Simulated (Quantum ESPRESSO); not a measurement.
# Collinear magnetic orders of Fe4N with Quantum ESPRESSO

Does Fe4N prefer parallel or opposed moments, or none?

Method: LDA; plane waves with GBRV 1.5 LDA potentials, no spin-orbit coupling, in Quantum ESPRESSO 7.5.

**1. Set-up**

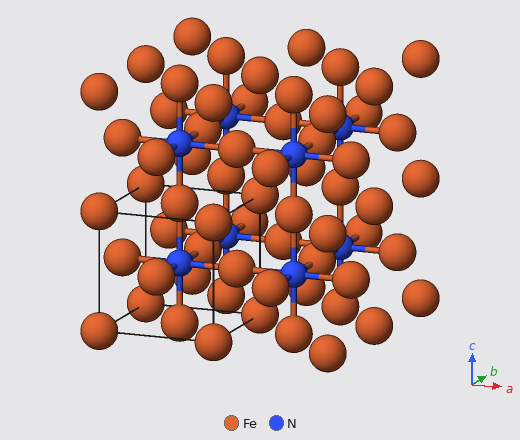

The starting structure, seen slightly off an axis (iron orange, nitrogen blue). 2×2×2 cells are drawn. Some periodic images of atoms are drawn too.

The cell comes from Materials Project 2023-11-01, a database of computed structures, and need not be the stable phase.

**2. Run 1 (ferro ++++)**

The signs are those of the starting moments on the seeded atoms, the atoms that are given a moment.

pw.in

```
&CONTROL
  calculation = 'scf'
  prefix = 'pwscf'
  outdir = './tmp'
  pseudo_dir = './pseudo'
  disk_io = 'nowf'
/
&SYSTEM
  ibrav = 0
  nat = 5
  ntyp = 2
  ecutwfc = 40
  ecutrho = 280
  nbnd = 51
  occupations = 'smearing'
  smearing = 'fd'
  degauss = 0.00734986
  nspin = 2
  starting_magnetization(1) = 0.175
  starting_magnetization(2) = 0
/
&ELECTRONS
  conv_thr = 1d-08
  electron_maxstep = 150
  mixing_beta = 0.3
/
ATOMIC_SPECIES
Fe     55.8450 fe_lda_v1.5.uspp.F.UPF
N      14.0070 n_lda_v1.2.uspp.F.UPF
CELL_PARAMETERS angstrom
   3.6736730000    0.0000000000    0.0000000000
   0.0000000000    3.6736730000    0.0000000000
   0.0000000000    0.0000000000    3.6736730000
ATOMIC_POSITIONS crystal
Fe      0.0000000000    0.5000000000    0.5000000000
Fe      0.5000000000    0.5000000000    0.0000000000
Fe      0.5000000000    0.0000000000    0.5000000000
Fe      0.0000000000    0.0000000000    0.0000000000
N       0.5000000000    0.5000000000    0.5000000000
K_POINTS automatic
8 8 8 0 0 0
```

On the command line:

```console
$ OMP_NUM_THREADS=1 mpirun -n 4 pw.x -nk 4 -in pw.in > pw.out
```

Log:

```text
Program PWSCF v.7.5 starts

     Message from routine setup:
     using ibrav=0 with symmetry is DISCOURAGED, use correct ibrav instead

     K-points division:     npool     =       4
     Subspace diagonalization in iterative solution of the eigenvalue problem:

     G-vector sticks info
     --------------------
     sticks:   dense  smooth     PW     G-vecs:    dense   smooth      PW
     Sum        1085     609    193                26529    11459    2007

     Using Slab Decomposition

     bravais-lattice index     =            0
     lattice parameter (alat)  =       6.9422  a.u.
     unit-cell volume          =     334.5785 (a.u.)^3
     number of atoms/cell      =            5
     number of atomic types    =            2
     number of electrons       =        69.00
     number of Kohn-Sham states=           51
     kinetic-energy cutoff     =      40.0000  Ry
     charge density cutoff     =     280.0000  Ry
     scf convergence threshold =      1.0E-08
     mixing beta               =       0.3000
     number of iterations used =            8  plain     mixing
     Exchange-correlation= SLA  PZ   NOGX NOGC
                           (   1   1   0   0   0   0   0)

     celldm(1)=   6.942236  celldm(2)=   0.000000  celldm(3)=   0.000000
     celldm(4)=   0.000000  celldm(5)=   0.000000  celldm(6)=   0.000000

     crystal axes: (cart. coord. in units of alat)
               a(1) = (   1.000000   0.000000   0.000000 )
               a(2) = (   0.000000   1.000000   0.000000 )
               a(3) = (   0.000000   0.000000   1.000000 )

     reciprocal axes: (cart. coord. in units 2 pi/alat)
               b(1) = (  1.000000  0.000000  0.000000 )
               b(2) = (  0.000000  1.000000  0.000000 )
               b(3) = (  0.000000  0.000000  1.000000 )

     PseudoPot. # 1 for Fe read from file:
     fe_lda_v1.5.uspp.F.UPF
     Pseudo is Ultrasoft + core correction, Zval = 16.0
     Generated by new atomic code, or converted to UPF format
     Using radial grid of  861 points,  6 beta functions with:
                l(1) =   0
                l(2) =   0
                l(3) =   1
                l(4) =   1
                l(5) =   2
                l(6) =   2
     Q(r) pseudized with  8 coefficients,  rinner =    1.000   1.000   1.000
                                                       1.000   1.000

     PseudoPot. # 2 for N  read from file:
     n_lda_v1.2.uspp.F.UPF
     Pseudo is Ultrasoft + core correction, Zval =  5.0
     Generated by new atomic code, or converted to UPF format
     Using radial grid of  729 points,  4 beta functions with:
                l(1) =   0
                l(2) =   0
                l(3) =   1
                l(4) =   1
     Q(r) pseudized with  8 coefficients,  rinner =    0.900   0.900   0.900

     atomic species   valence    mass     pseudopotential
     Fe               16.00    55.84500     Fe( 1.00)
     N                 5.00    14.00700     N ( 1.00)

     Starting magnetic structure
     atomic species   magnetization
     Fe              0.175
     N               0.000

     48 Sym. Ops., with inversion, found

   Cartesian axes

     site n.     atom                  positions (alat units)
         1        Fe     tau(   1) = (   0.0000000   0.5000000   0.5000000  )
         2        Fe     tau(   2) = (   0.5000000   0.5000000   0.0000000  )
         3        Fe     tau(   3) = (   0.5000000   0.0000000   0.5000000  )
         4        Fe     tau(   4) = (   0.0000000   0.0000000   0.0000000  )
         5        N      tau(   5) = (   0.5000000   0.5000000   0.5000000  )

     number of k points=    35  Fermi-Dirac smearing, width (Ry)=  0.0073
                       cart. coord. in units 2pi/alat
        k(    1) = (   0.0000000   0.0000000   0.0000000), wk =   0.0019531
        k(    2) = (   0.0000000   0.0000000   0.1250000), wk =   0.0117188
        k(    3) = (   0.0000000   0.0000000   0.2500000), wk =   0.0117188
        k(    4) = (   0.0000000   0.0000000   0.3750000), wk =   0.0117188
        k(    5) = (   0.0000000   0.0000000  -0.5000000), wk =   0.0058594
        [... 30 further k-points ...]

     Dense  grid:    26529 G-vectors     FFT dimensions: (  40,  40,  40)

     Smooth grid:    11459 G-vectors     FFT dimensions: (  27,  27,  27)

     Check: negative core charge=   -0.000062
     Generating pointlists ...
     new r_m :   0.2063 (alat units)  1.4318 (a.u.) for type    1
     new r_m :   0.2063 (alat units)  1.4318 (a.u.) for type    2

     Initial potential from superposition of free atoms

     starting charge      65.0000, renormalised to      69.0000
     Starting wfcs are   56 randomized atomic wfcs

     Self-consistent Calculation

     iteration #  1     ecut=    40.00 Ry     beta= 0.30
     Davidson diagonalization with overlap
     ethr =  1.00E-02,  avg # of iterations =  3.4

     total energy              =   -1019.24369877 Ry
     estimated scf accuracy    <       9.09980970 Ry

     total magnetization       =     6.10 Bohr mag/cell
     absolute magnetization    =     6.28 Bohr mag/cell

     iteration #  2     ecut=    40.00 Ry     beta= 0.30
     Davidson diagonalization with overlap
     ethr =  1.00E-02,  avg # of iterations =  2.0

     total energy              =   -1018.02105824 Ry
     estimated scf accuracy    <      27.21317200 Ry

     total magnetization       =     2.29 Bohr mag/cell
     absolute magnetization    =     2.47 Bohr mag/cell

     iteration #  3     ecut=    40.00 Ry     beta= 0.30
     Davidson diagonalization with overlap
     ethr =  1.00E-02,  avg # of iterations =  2.0

     total energy              =   -1021.20175580 Ry
     estimated scf accuracy    <      13.22884125 Ry

     total magnetization       =     6.18 Bohr mag/cell
     absolute magnetization    =     6.61 Bohr mag/cell

     [... further iterations left out ...]

     iteration # 18     ecut=    40.00 Ry     beta= 0.30
     Davidson diagonalization with overlap
     ethr =  1.60E-09,  avg # of iterations =  1.5

     total energy              =   -1021.44344253 Ry
     estimated scf accuracy    <       0.00000017 Ry

     total magnetization       =     7.16 Bohr mag/cell
     absolute magnetization    =     7.39 Bohr mag/cell

     iteration # 19     ecut=    40.00 Ry     beta= 0.30
     Davidson diagonalization with overlap
     ethr =  2.53E-10,  avg # of iterations =  1.6

     total energy              =   -1021.44344256 Ry
     estimated scf accuracy    <       0.00000003 Ry

     total magnetization       =     7.16 Bohr mag/cell
     absolute magnetization    =     7.39 Bohr mag/cell

     iteration # 20     ecut=    40.00 Ry     beta= 0.30
     Davidson diagonalization with overlap
     ethr =  4.91E-11,  avg # of iterations =  1.5

     total energy              =   -1021.44344256 Ry
     estimated scf accuracy    <       0.00000002 Ry

     total magnetization       =     7.16 Bohr mag/cell
     absolute magnetization    =     7.39 Bohr mag/cell

     iteration # 21     ecut=    40.00 Ry     beta= 0.30
     Davidson diagonalization with overlap
     ethr =  2.86E-11,  avg # of iterations =  1.2

     Magnetic moment per site  (integrated on atomic sphere of radius R)
     atom   1 (R=0.206)  charge= 12.8276  magn=  1.3199
     atom   2 (R=0.206)  charge= 12.8276  magn=  1.3199
     atom   3 (R=0.206)  charge= 12.8276  magn=  1.3199
     atom   4 (R=0.206)  charge= 12.7626  magn=  2.6153
     atom   5 (R=0.206)  charge=  4.0696  magn= -0.0164

     End of self-consistent calculation

     [... lines left out ...]
     the Fermi energy is    18.2534 ev

!    total energy              =   -1021.44344256 Ry
     estimated scf accuracy    <          1.1E-09 Ry
     smearing contrib. (-TS)   =      -0.01350056 Ry
     internal energy E=F+TS    =   -1021.42994201 Ry

     The total energy is F=E-TS. E is the sum of the following terms:
     one-electron contribution =    -462.98503475 Ry
     hartree contribution      =     274.06590501 Ry
     xc contribution           =    -120.89735295 Ry
     ewald contribution        =    -711.61345931 Ry

     total magnetization       =     7.16 Bohr mag/cell
     absolute magnetization    =     7.40 Bohr mag/cell

     convergence has been achieved in  21 iterations

=------------------------------------------------------------------------------=
   JOB DONE.
=------------------------------------------------------------------------------=
```

Elapsed: 34 s, on 4 MPI ranks of Arm Neoverse V2, shared host; peak memory 0.4 GiB.

Spin moment in the atom's sphere by atom:

```csv
atom,spin moment in the atom's sphere (μB)
Fe1,1.32
Fe2,1.32
Fe3,1.32
Fe4,2.62
N5,-0.02
```

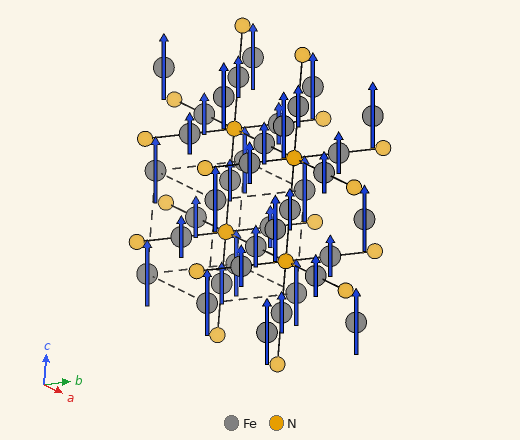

Spin moment in the atom's sphere as arrows, the longest 2.62 μB. Up and down stand for the sign. Arrows give size and sign along the axis of quantisation, drawn up and down the page. 2×1×2 cells are drawn. Some periodic images of atoms are drawn too.

Numbers from this step:

```yaml
smearing_term_ts: 0.1837 eV
magnetization: 7.165 μB
absolute_magnetization: 7.395 μB
final_state: ferromagnetic
```

**3. Start 2: antiferro ++−−**

pw.in

```
&CONTROL
  calculation = 'scf'
  prefix = 'pwscf'
  outdir = './tmp'
  pseudo_dir = './pseudo'
  disk_io = 'nowf'
/
&SYSTEM
  ibrav = 0
  nat = 5
  ntyp = 3
  ecutwfc = 40
  ecutrho = 280
  nbnd = 45
  occupations = 'smearing'
  smearing = 'fd'
  degauss = 0.00734986
  nspin = 2
  starting_magnetization(1) = 0.175
  starting_magnetization(2) = -0.175
  starting_magnetization(3) = 0
/
&ELECTRONS
  conv_thr = 1d-08
  electron_maxstep = 150
  mixing_beta = 0.3
/
ATOMIC_SPECIES
Fe1    55.8450 fe_lda_v1.5.uspp.F.UPF
Fe2    55.8450 fe_lda_v1.5.uspp.F.UPF
N      14.0070 n_lda_v1.2.uspp.F.UPF
CELL_PARAMETERS angstrom
   3.6736730000    0.0000000000    0.0000000000
   0.0000000000    3.6736730000    0.0000000000
   0.0000000000    0.0000000000    3.6736730000
ATOMIC_POSITIONS crystal
Fe1     0.0000000000    0.5000000000    0.5000000000
Fe1     0.5000000000    0.5000000000    0.0000000000
Fe2     0.5000000000    0.0000000000    0.5000000000
Fe2     0.0000000000    0.0000000000    0.0000000000
N       0.5000000000    0.5000000000    0.5000000000
K_POINTS automatic
8 8 8 0 0 0
```

Log:

```text
[banner, memory and clock lines left out]
Program PWSCF v.7.5 starts

     Message from routine setup:
     using ibrav=0 with symmetry is DISCOURAGED, use correct ibrav instead

     bravais-lattice index     =            0
     lattice parameter (alat)  =       6.9422  a.u.
     unit-cell volume          =     334.5785 (a.u.)^3
     number of atoms/cell      =            5
     number of atomic types    =            3
     number of electrons       =        69.00
     number of Kohn-Sham states=           45
     kinetic-energy cutoff     =      40.0000  Ry
     charge density cutoff     =     280.0000  Ry
     scf convergence threshold =      1.0E-08
     mixing beta               =       0.3000
     number of iterations used =            8  plain     mixing
     Exchange-correlation= SLA  PZ   NOGX NOGC
                           (   1   1   0   0   0   0   0)

     celldm(1)=   6.942236  celldm(2)=   0.000000  celldm(3)=   0.000000
     celldm(4)=   0.000000  celldm(5)=   0.000000  celldm(6)=   0.000000

     crystal axes: (cart. coord. in units of alat)
               a(1) = (   1.000000   0.000000   0.000000 )
               a(2) = (   0.000000   1.000000   0.000000 )
               a(3) = (   0.000000   0.000000   1.000000 )

     reciprocal axes: (cart. coord. in units 2 pi/alat)
               b(1) = (  1.000000  0.000000  0.000000 )
               b(2) = (  0.000000  1.000000  0.000000 )
               b(3) = (  0.000000  0.000000  1.000000 )

     PseudoPot. # 1 for Fe read from file:
     fe_lda_v1.5.uspp.F.UPF
     Pseudo is Ultrasoft + core correction, Zval = 16.0

     PseudoPot. # 2 for Fe read from file:
     fe_lda_v1.5.uspp.F.UPF
     Pseudo is Ultrasoft + core correction, Zval = 16.0

     PseudoPot. # 3 for N  read from file:
     n_lda_v1.2.uspp.F.UPF
     Pseudo is Ultrasoft + core correction, Zval =  5.0

     atomic species   valence    mass     pseudopotential
     Fe1              16.00    55.84500     Fe( 1.00)
     Fe2              16.00    55.84500     Fe( 1.00)
     N                 5.00    14.00700     N ( 1.00)

     Starting magnetic structure
     atomic species   magnetization
     Fe1             0.175
     Fe2            -0.175
     N               0.000

     16 Sym. Ops., with inversion, found

   Cartesian axes

     site n.     atom                  positions (alat units)
         1        Fe1    tau(   1) = (   0.0000000   0.5000000   0.5000000  )
         2        Fe1    tau(   2) = (   0.5000000   0.5000000   0.0000000  )
         3        Fe2    tau(   3) = (   0.5000000   0.0000000   0.5000000  )
         4        Fe2    tau(   4) = (   0.0000000   0.0000000   0.0000000  )
         5        N      tau(   5) = (   0.5000000   0.5000000   0.5000000  )

     number of k points=    75  Fermi-Dirac smearing, width (Ry)=  0.0073
                       cart. coord. in units 2pi/alat
        k(    1) = (   0.0000000   0.0000000   0.0000000), wk =   0.0019531
        k(    2) = (   0.0000000   0.0000000   0.1250000), wk =   0.0078125
        k(    3) = (   0.0000000   0.0000000   0.2500000), wk =   0.0078125
        k(    4) = (   0.0000000   0.0000000   0.3750000), wk =   0.0078125
        k(    5) = (   0.0000000   0.0000000  -0.5000000), wk =   0.0039062
        [... 70 further k-points ...]

     Dense  grid:    26529 G-vectors     FFT dimensions: (  40,  40,  40)

     Smooth grid:    11459 G-vectors     FFT dimensions: (  27,  27,  27)

     Check: negative core charge=   -0.000062
     Generating pointlists ...
     new r_m :   0.2063 (alat units)  1.4318 (a.u.) for type    1
     new r_m :   0.2063 (alat units)  1.4318 (a.u.) for type    2
     new r_m :   0.2063 (alat units)  1.4318 (a.u.) for type    3

     Initial potential from superposition of free atoms

     starting charge      65.0000, renormalised to      69.0000
     Starting wfcs are   56 randomized atomic wfcs

     Self-consistent Calculation

     iteration #  1     ecut=    40.00 Ry     beta= 0.30
     Davidson diagonalization with overlap
     ethr =  1.00E-02,  avg # of iterations =  2.2

     total energy              =   -1019.27972767 Ry
     estimated scf accuracy    <       9.05744671 Ry

     total magnetization       =     0.11 Bohr mag/cell
     absolute magnetization    =     6.49 Bohr mag/cell

     iteration #  2     ecut=    40.00 Ry     beta= 0.30
     Davidson diagonalization with overlap
     ethr =  1.00E-02,  avg # of iterations =  2.1

     total energy              =   -1018.04990636 Ry
     estimated scf accuracy    <      26.69260385 Ry

     total magnetization       =     0.61 Bohr mag/cell
     absolute magnetization    =     2.97 Bohr mag/cell

     [... further iterations left out ...]

     iteration # 37     ecut=    40.00 Ry     beta= 0.30
     Davidson diagonalization with overlap
     ethr =  4.61E-11,  avg # of iterations =  2.5

     total energy              =   -1021.38676875 Ry
     estimated scf accuracy    <       0.00000002 Ry

     total magnetization       =     1.33 Bohr mag/cell
     absolute magnetization    =     4.13 Bohr mag/cell

     iteration # 38     ecut=    40.00 Ry     beta= 0.30
     Davidson diagonalization with overlap
     ethr =  2.29E-11,  avg # of iterations =  3.1

     Magnetic moment per site  (integrated on atomic sphere of radius R)
     atom   1 (R=0.206)  charge= 12.8076  magn=  1.2021
     atom   2 (R=0.206)  charge= 12.8076  magn=  1.2021
     atom   3 (R=0.206)  charge= 12.8062  magn= -0.8446
     atom   4 (R=0.206)  charge= 12.7792  magn= -0.2726
     atom   5 (R=0.206)  charge=  4.0797  magn= -0.0145

     End of self-consistent calculation

     Number of k-points >= 100: set verbosity='high' to print the bands.

     the Fermi energy is    18.2305 ev

!    total energy              =   -1021.38676884 Ry
     estimated scf accuracy    <          7.8E-09 Ry
     smearing contrib. (-TS)   =      -0.02313778 Ry
     internal energy E=F+TS    =   -1021.36363106 Ry

     The total energy is F=E-TS. E is the sum of the following terms:
     one-electron contribution =    -462.57213826 Ry
     hartree contribution      =     273.43739221 Ry
     xc contribution           =    -120.61542569 Ry
     ewald contribution        =    -711.61345931 Ry

     total magnetization       =     1.33 Bohr mag/cell
     absolute magnetization    =     4.14 Bohr mag/cell

     convergence has been achieved in  38 iterations
```

Elapsed: 1.9 min, on 4 MPI ranks; peak memory 0.48 GiB; 7.6 min of CPU time.

Spin moment in the atom's sphere by atom:

```csv
atom,spin moment in the atom's sphere (μB)
Fe1,1.20
Fe2,1.20
Fe3,-0.84
Fe4,-0.27
N5,-0.01
```

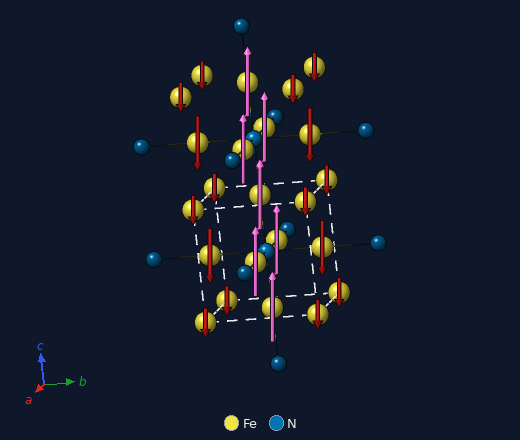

Spin moment in the atom's sphere as arrows, the longest 1.20 μB. Up and down stand for the sign. Arrows give size and sign along the axis of quantisation, drawn up and down the page. Each arrow also spans its atom, so small moments look longer than they are. The two directions have two colours. 1×1×2 cells are drawn. Some periodic images of atoms are drawn too.

Read from the output:

| Item | Value |
| --- | --- |
| smearing term TS | 0.3148 eV |
| magnetization | 1.333 μB |
| absolute magnetization | 4.138 μB |
| final state | ferrimagnetic |

[end of part 1 of 2]

[Logs and program files are shortened in this print: banners, set-up blocks, solver, clock and traceback lines can be left out without a mark of their own.]

[Logs are printed without paths, hosts, clocks, repeated set-up lines and the standing remarks that a program may print on its own settings, such as how far it seeks lower states.]

[Hosts, paths, dates, database ids (printed as entryN), source tags and the programs' standing remarks are cut or masked in the printed files.]

[Where a cell is said to come from a database of computed structures, the database is the Materials Project.]
